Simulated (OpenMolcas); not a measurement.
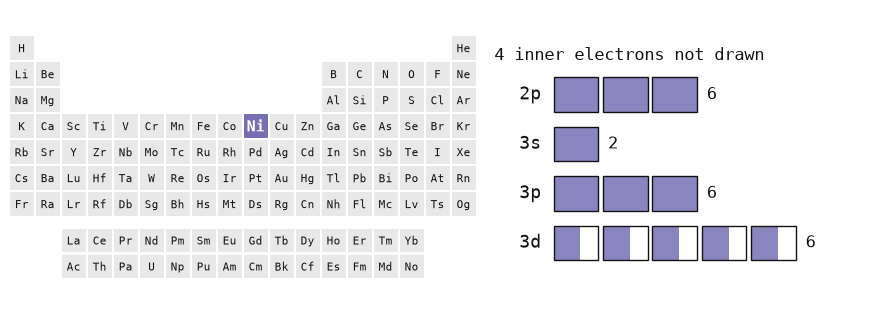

**Figure 1.** Left, the place of nickel in the periodic table; right, the outer shells of the leading configuration of the lowest level: a box for each of the 2l + 1 orbitals, shaded by the share of the shell that is filled, with the electron count at the right.

## Ni⁴⁺: multiconfigurational calculation (part 1 of 2)

- system: Ni⁴⁺, among 6 point charges of −2.2 e at 1.85 Å, trigonal antiprism (D3d), axial distortion 1.15, whose field is part of the energies.
- method: state-averaged CASSCF, active space 6 electrons in the shell 3d, basis ANO-RCC-VDZP, DKH2 scalar Hamiltonian, spin-orbit coupling by RASSI with atomic mean-field integrals (OpenMolcas)

**Input file**
```
&GATEWAY
Coord
1

Ni 0.0 0.0 0.0
Basis=ANO-RCC-VDZP
Group=XYZ
NoMove
AngMom=0.0 0.0 0.0
AMFI
XField
3 Angstrom 0
0.000000 1.647569 0.841437 -2.200000
1.426837 -0.823785 0.841437 -2.200000
1.426837 0.823785 -0.841437 -2.200000
&SEWARD
&RASSCF
FileOrb=start.orb
Symmetry=1
Spin=5
nActEl=6 0 0
Inactive=3 6
Ras2=5 0
CIRoot=5 5 1
SDav=5
CIMx=300
Iter=120 100
PrWF=0.3
OrbListing=Nothing
MaxOrb=0
>>> COPY $Project.JobIph JOB001
&RASSCF
FileOrb=start.orb
Symmetry=1
Spin=3
nActEl=6 0 0
Inactive=3 6
Ras2=5 0
CIRoot=45 45 1
SDav=45
CIMx=300
Iter=120 100
PrWF=0.3
OrbListing=Nothing
MaxOrb=0
>>> COPY $Project.JobIph JOB002
&RASSCF
FileOrb=start.orb
Symmetry=1
Spin=1
nActEl=6 0 0
Inactive=3 6
Ras2=5 0
CIRoot=50 50 1
SDav=50
CIMx=300
Iter=120 100
PrWF=0.3
OrbListing=Nothing
MaxOrb=0
>>> COPY $Project.JobIph JOB003
&RASSI
NrOfJobIphs=3 5 45 50
1 2 3 4 5
1 2 3 4 5 6 7 8 9 10 11 12 13 14 15 16 17 18 19 20 21 22 23 24 25 26 27
28 29 30 31 32 33 34 35 36 37 38 39 40 41 42 43 44 45
1 2 3 4 5 6 7 8 9 10 11 12 13 14 15 16 17 18 19 20 21 22 23 24 25 26 27
28 29 30 31 32 33 34 35 36 37 38 39 40 41 42 43 44 45 46 47 48 49 50
IphNames
JOB001
JOB002
JOB003
EJob
SpinOrbit
DIPRint=1.0
SOCoupling=1000.0
Subsets=2
Property=9
'ANGMOM' 1 'ANGMOM' 2 'ANGMOM' 3 'MLTPL  1' 1 'MLTPL  1' 2 'MLTPL  1' 3
'AMFI' 1 'AMFI' 2 'AMFI' 3
SOProperty=3
'ANGMOM' 1 'ANGMOM' 2 'ANGMOM' 3
```

The file start.orb holds starting orbitals from an earlier step. A driver script formed the levels outside the program, from RASSI's spin-orbit matrix and the active-space energies, averaged over the components of each term or state.

Launched with:
```bash
OMP_NUM_THREADS=1 MOLCAS_MEM=1689 MOLCAS_PROJECT=a pymolcas a.inp > a.log  # once for each step of the input, in one work folder
```

**The program's output (extracts)**
```
--- SEWARD ---
Basis set label: NI.ANO-RCC...5S4P2D1F.

      Electronic valence basis set:
      ------------------
      Associated Effective Charge  28.000000 au
      Associated Actual Charge     28.000000 au
      Nuclear Model: Point charge

      Shell  nPrim  nBasis  Cartesian Spherical Contaminant
         s      21       5        X
         p      15       4        X
         d      10       2                 X
         f       6       1                 X
                  Relativistic Douglas-Kroll-Hess integrals:
                    - DKH order of Hamiltonian: 2
                    - DKH order of Properties : 0
                  Atomic mean-field integrals
--- RASSCF ---
Wave function specifications:
      -----------------------------

      Number of closed shell electrons          18
      Number of electrons in active shells       6
      Max number of holes in RAS1 space          0
      Max nr of electrons in RAS3 space          0
      Number of inactive orbitals                9
      Number of active orbitals                  5
      Number of secondary orbitals              20
      Spin quantum number                      2.0
      State symmetry                             1
Orbital specifications:
      -----------------------

      Symmetry species                           1   2
                                                ag  au
      Frozen orbitals                            0   0
      Inactive orbitals                          3   6
      Active orbitals                            5   0
      RAS1 orbitals                              0   0
      RAS2 orbitals                              5   0
      RAS3 orbitals                              0   0
      Secondary orbitals                         7  13
      Deleted orbitals                           0   0
      Number of basis functions                 15  19
      Number of CSFs                             5
      Number of root(s) required                 5
      Iter CI   SX   CI       RASSCF       Energy    max ROT     max BLB   max BLB  Level Ln srch  Step   QN
          iter iter root      energy       change     param      element    value   shift minimum  type update
 Nr of preliminary CI iterations:   1
      Total energies have been shifted. Add                -1000.00 au
        1   1    7    0  -529.22493212    0.00E+00  -2.09E-01*   4  11 1  8.64E-01*  0.00   0.00    SX    NO
        2   1    7    0  -530.06112838   -8.36E-01* -4.19E-02    6  12 2  4.14E-01*  0.16   0.00    SX    NO
        3   1    7    0  -530.10055363   -3.94E-02* -3.00E-02    5  11 2 -8.67E-02*  0.00   0.00    SX    NO
        4   1    7    0  -530.10642001   -5.87E-03* -1.64E-02    6  12 2  6.84E-02*  0.08   0.00    SX    NO
        5   1    7    0  -530.10844697   -2.03E-03* -5.86E-03    5  11 2 -3.62E-02*  0.03   0.64    QN   YES
        6   1    5    0  -530.10936409   -9.17E-04*  7.91E-05    5  11 2 -4.24E-04*  0.05   1.01    QN   YES
        7   1    4    0  -530.10936424   -1.52E-07*  3.56E-05    6  10 1  1.91E-05   0.05   1.00    QN   YES
        8   1    4    0  -530.10936424   -5.37E-10   1.20E-05    6  10 1 -9.82E-06   0.05   0.69    QN   YES
      Convergence after  8 iterations
        9   1    4    0  -530.10936424   -1.64E-10   1.20E-05    6  12 2  1.02E-06   0.05   0.69    QN   YES
      Natural orbitals and occupation numbers for root  1
      sym 1:   1.000000   1.000000   2.000000   1.000000   1.000000
      Natural orbitals and occupation numbers for root  2
      sym 1:   2.000000   1.000000   1.000000   1.000000   1.000000
      Natural orbitals and occupation numbers for root  3
      sym 1:   1.000000   2.000000   1.000000   1.000000   1.000000
::    RASSCF root number  1 Total energy:  -1530.13073481
::    RASSCF root number  2 Total energy:  -1530.11737373
::    RASSCF root number  3 Total energy:  -1530.11737371
::    RASSCF root number  4 Total energy:  -1530.09066949
::    RASSCF root number  5 Total energy:  -1530.09066947
--- RASSCF ---
Wave function specifications:
      -----------------------------

      Number of closed shell electrons          18
      Number of electrons in active shells       6
      Max number of holes in RAS1 space          0
      Max nr of electrons in RAS3 space          0
      Number of inactive orbitals                9
      Number of active orbitals                  5
      Number of secondary orbitals              20
      Spin quantum number                      1.0
      State symmetry                             1
Orbital specifications:
      -----------------------

      Symmetry species                           1   2
                                                ag  au
      Frozen orbitals                            0   0
      Inactive orbitals                          3   6
      Active orbitals                            5   0
      RAS1 orbitals                              0   0
      RAS2 orbitals                              5   0
      RAS3 orbitals                              0   0
      Secondary orbitals                         7  13
      Deleted orbitals                           0   0
      Number of basis functions                 15  19
      Number of CSFs                            45
      Number of root(s) required                45
      Iter CI   SX   CI       RASSCF       Energy    max ROT     max BLB   max BLB  Level Ln srch  Step   QN
          iter iter root      energy       change     param      element    value   shift minimum  type update
 Nr of preliminary CI iterations:   1
      Total energies have been shifted. Add                -1000.00 au
        1   1    7    0  -529.90616921    0.00E+00   8.84E-03    6  13 1 -2.23E-02*  0.04   0.00    SX    NO
        2   1    6    0  -529.90682275   -6.54E-04* -3.57E-03    6  11 2 -1.89E-02*  0.02   0.00    SX    NO
        3   1    6    0  -529.90693620   -1.13E-04* -2.35E-03    6  11 2  8.64E-03*  0.03   0.00    SX    NO
        4   1    6    0  -529.90697440   -3.82E-05* -1.35E-03    6  11 2 -5.43E-03*  0.03   0.00    SX    NO
        5   1    6    0  -529.90698747   -1.31E-05* -5.03E-04    6  11 2  3.16E-03*  0.03   0.63    QN   YES
        6   1    3    0  -529.90699450   -7.03E-06*  2.34E-06    6  13 1 -8.46E-06   0.03   1.00    QN   YES
        7   1    3    0  -529.90699450   -9.75E-11  -7.65E-07    5  10 2 -7.60E-07   0.03   1.01    QN   YES
      Convergence after  7 iterations
        8   1    3    0  -529.90699450   -1.14E-12  -7.65E-07    6  10 1  1.71E-07   0.03   1.01    QN   YES
      Natural orbitals and occupation numbers for root  1
      sym 1:   1.445690   1.445687   1.810633   0.648997   0.648993
      Natural orbitals and occupation numbers for root  2
      sym 1:   1.356267   1.314028   1.775479   0.875145   0.679081
      Natural orbitals and occupation numbers for root  3
      sym 1:   1.379386   1.291804   1.773943   0.681664   0.873203
::    RASSCF root number  1 Total energy:  -1529.99414788
::    RASSCF root number  2 Total energy:  -1529.99290294
::    RASSCF root number  3 Total energy:  -1529.99290294
::    RASSCF root number  4 Total energy:  -1529.98921099
::    RASSCF root number  5 Total energy:  -1529.98921098
::    RASSCF root number  6 Total energy:  -1529.98692592
::    RASSCF root number  7 Total energy:  -1529.98124988
::    RASSCF root number  8 Total energy:  -1529.98124987
::    RASSCF root number  9 Total energy:  -1529.97628344
::    RASSCF root number 10 Total energy:  -1529.97628343
::    RASSCF root number 11 Total energy:  -1529.97352470
::    RASSCF root number 12 Total energy:  -1529.96807263
::    RASSCF root number 13 Total energy:  -1529.96807262
::    RASSCF root number 14 Total energy:  -1529.96785992
::    RASSCF root number 15 Total energy:  -1529.96150768
::    RASSCF root number 16 Total energy:  -1529.95910513
::    RASSCF root number 17 Total energy:  -1529.95910513
::    RASSCF root number 18 Total energy:  -1529.95514749
::    RASSCF root number 19 Total energy:  -1529.95188399
::    RASSCF root number 20 Total energy:  -1529.95188398
::    RASSCF root number 21 Total energy:  -1529.95084159
::    RASSCF root number 22 Total energy:  -1529.95054167
::    RASSCF root number 23 Total energy:  -1529.94908161
::    RASSCF root number 24 Total energy:  -1529.94908160
::    RASSCF root number 25 Total energy:  -1529.93808261
::    RASSCF root number 26 Total energy:  -1529.93808260
::    RASSCF root number 27 Total energy:  -1529.93208549
::    RASSCF root number 28 Total energy:  -1529.93208548
::    RASSCF root number 29 Total energy:  -1529.93131317
::    RASSCF root number 30 Total energy:  -1529.92995468
--- RASSCF ---
Wave function specifications:
      -----------------------------

      Number of closed shell electrons          18
      Number of electrons in active shells       6
      Max number of holes in RAS1 space          0
      Max nr of electrons in RAS3 space          0
      Number of inactive orbitals                9
      Number of active orbitals                  5
      Number of secondary orbitals              20
      Spin quantum number                      0.0
      State symmetry                             1
Orbital specifications:
      -----------------------

      Symmetry species                           1   2
                                                ag  au
      Frozen orbitals                            0   0
      Inactive orbitals                          3   6
      Active orbitals                            5   0
      RAS1 orbitals                              0   0
      RAS2 orbitals                              5   0
      RAS3 orbitals                              0   0
      Secondary orbitals                         7  13
      Deleted orbitals                           0   0
      Number of basis functions                 15  19
      Number of CSFs                            50
      Number of root(s) required                50
      Iter CI   SX   CI       RASSCF       Energy    max ROT     max BLB   max BLB  Level Ln srch  Step   QN
          iter iter root      energy       change     param      element    value   shift minimum  type update
 Nr of preliminary CI iterations:   1
      Total energies have been shifted. Add                -1000.00 au
        1   1    6    0  -529.80622245    0.00E+00   4.38E-03    6  13 1 -1.10E-02*  0.03   0.00    SX    NO
        2   1    6    0  -529.80638409   -1.62E-04* -1.83E-03    6  11 2 -9.57E-03*  0.01   0.00    SX    NO
        3   1    6    0  -529.80641334   -2.92E-05* -1.21E-03    6  11 2  4.47E-03*  0.02   0.00    SX    NO
        4   1    6    0  -529.80642339   -1.00E-05* -7.05E-04    6  11 2 -2.84E-03*  0.02   0.00    SX    NO
        5   1    6    0  -529.80642694   -3.56E-06* -2.65E-04    6  11 2  1.67E-03*  0.02   0.63    QN   YES
        6   1    3    0  -529.80642893   -1.98E-06*  7.29E-07    6  13 1 -2.56E-06   0.02   1.00    QN   YES
        7   1    2    0  -529.80642893   -1.27E-11  -1.86E-07    5  10 2 -3.18E-07   0.02   1.01    QN   YES
      Convergence after  7 iterations
        8   1    2    0  -529.80642893    1.36E-12  -1.86E-07    6  10 1  3.09E-08   0.02   1.01    QN   YES
      Natural orbitals and occupation numbers for root  1
      sym 1:   0.376508   1.654452   1.938078   0.376509   1.654452
      Natural orbitals and occupation numbers for root  2
      sym 1:   0.698104   1.311985   1.979822   0.698105   1.311984
      Natural orbitals and occupation numbers for root  3
      sym 1:   1.668536   0.836493   1.853315   0.388001   1.253655
::    RASSCF root number  1 Total energy:  -1529.93962725
::    RASSCF root number  2 Total energy:  -1529.93661037
::    RASSCF root number  3 Total energy:  -1529.92618067
::    RASSCF root number  4 Total energy:  -1529.92618067
::    RASSCF root number  5 Total energy:  -1529.92486163
::    RASSCF root number  6 Total energy:  -1529.92045684
::    RASSCF root number  7 Total energy:  -1529.92045684
::    RASSCF root number  8 Total energy:  -1529.91269036
::    RASSCF root number  9 Total energy:  -1529.91269035
::    RASSCF root number 10 Total energy:  -1529.90858708
::    RASSCF root number 11 Total energy:  -1529.90858708
::    RASSCF root number 12 Total energy:  -1529.90790126
::    RASSCF root number 13 Total energy:  -1529.90728645
::    RASSCF root number 14 Total energy:  -1529.89950694
::    RASSCF root number 15 Total energy:  -1529.89889841
::    RASSCF root number 16 Total energy:  -1529.89711993
::    RASSCF root number 17 Total energy:  -1529.89711992
::    RASSCF root number 18 Total energy:  -1529.89462098
::    RASSCF root number 19 Total energy:  -1529.89462097
::    RASSCF root number 20 Total energy:  -1529.89004677
::    RASSCF root number 21 Total energy:  -1529.88713938
::    RASSCF root number 22 Total energy:  -1529.88713938
::    RASSCF root number 23 Total energy:  -1529.86984010
::    RASSCF root number 24 Total energy:  -1529.86496751
::    RASSCF root number 25 Total energy:  -1529.86496750
::    RASSCF root number 26 Total energy:  -1529.84131472
::    RASSCF root number 27 Total energy:  -1529.84131471
::    RASSCF root number 28 Total energy:  -1529.83737003
::    RASSCF root number 29 Total energy:  -1529.83323706
::    RASSCF root number 30 Total energy:  -1529.83015824
```

(Continued in part 2.) Outcome of the run: converged.

Time and hardware: the OpenMolcas run behind this took 22 s of wall time on one thread of Arm Neoverse V1. The host was shared with other jobs.
